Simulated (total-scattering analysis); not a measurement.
# Cooling Fe₄₈Si₅₂: from the melt to an amorphous solid

Shown are three simulated samples of Fe₄₈Si₅₂ that differ in temperature. The method: classical molecular dynamics, MEAM Al-Si-Mg-Cu-Fe potential (Jelinek et al., Phys. Rev. B 85, 245102 (2012)). Each curve is an average over some 8 ps. The melt was made from a random start and cooled at 200 K/ps.

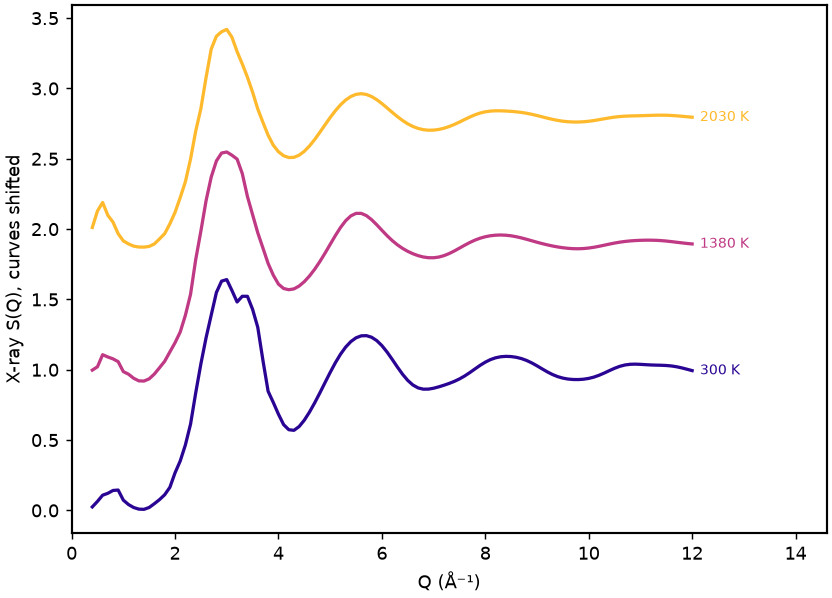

| temperature (K) | density (g/cm³) | highest peak of S(Q) (Å⁻¹) | S there |
| --- | --- | --- | --- |
| 300 | 4.77 | 2.98 | 1.64 |
| 1380 | 4.50 | 2.96 | 1.65 |
| 2030 | 4.23 | 2.99 | 1.63 |

The highest peak of S(Q) hardly changes in height between 2030 and 300 K (1.63 and 1.64). The hottest sample is 11.2 % less dense than the coldest. At 300 K the atoms hardly diffuse any more, yet the curve still looks like a liquid's: broad waves and no sharp lines. That is what marks an amorphous solid. So fast a quench leaves no time for crystals; at ordinary rates they may well form.

The run (LAMMPS, dynamics of 29938 steps in all, Fe19Si21, 400 atoms) took 2 min on 1 thread of Intel Xeon Platinum 8375C at 2.90GHz (Ice Lake), shared host.
